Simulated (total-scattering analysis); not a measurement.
# Simulated diffraction from liquid Ni

Liquid Ni at 1410 K, in a periodic box of 800 atoms; classical molecular dynamics, EAM universal-3 functions (Foiles, Baskes and Daw, Phys. Rev. B 33, 7983 (1986)). The density is 7.85 g/cm³. All curves are averages over 8.4 ps. How it was made: 800 atoms placed at random at 7.86 g/cm³, melted at 2330 K for 8 ps, cooled at 100 K/ps. This is an undercooled liquid, since Ni melts at about 1728 K.

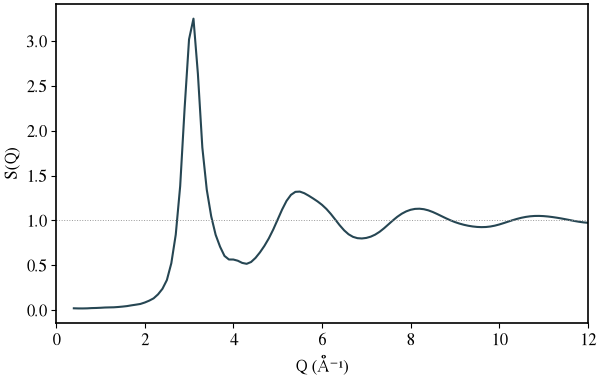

S(Q) has its highest peak at Q = 3.08 Å⁻¹, where it reaches about 3.3. With a single element every pair has the same weight, so X-rays and neutrons give the same S(Q). The nearest neighbours lie 2.44 Å apart, so the product of peak position and distance is 7.5. Close-packed liquid metals have 7.3 to 7.8. Further peaks follow at 5.5 and 8.2 Å⁻¹, lower and lower as S(Q) settles to 1. Beyond 6 Å⁻¹ the maxima of the curve follow one another every 2.71 Å⁻¹ or so. Such a ripple comes from one sharp distance of about 2π/2.71 = 2.3 Å: the nearest Ni–Ni pairs, 2.44 Å apart.

Cost of the run (LAMMPS, dynamics of 34741 steps in all, Ni, 800 atoms): 31 s of wall time on 1 thread of Arm Neoverse V1, shared host.
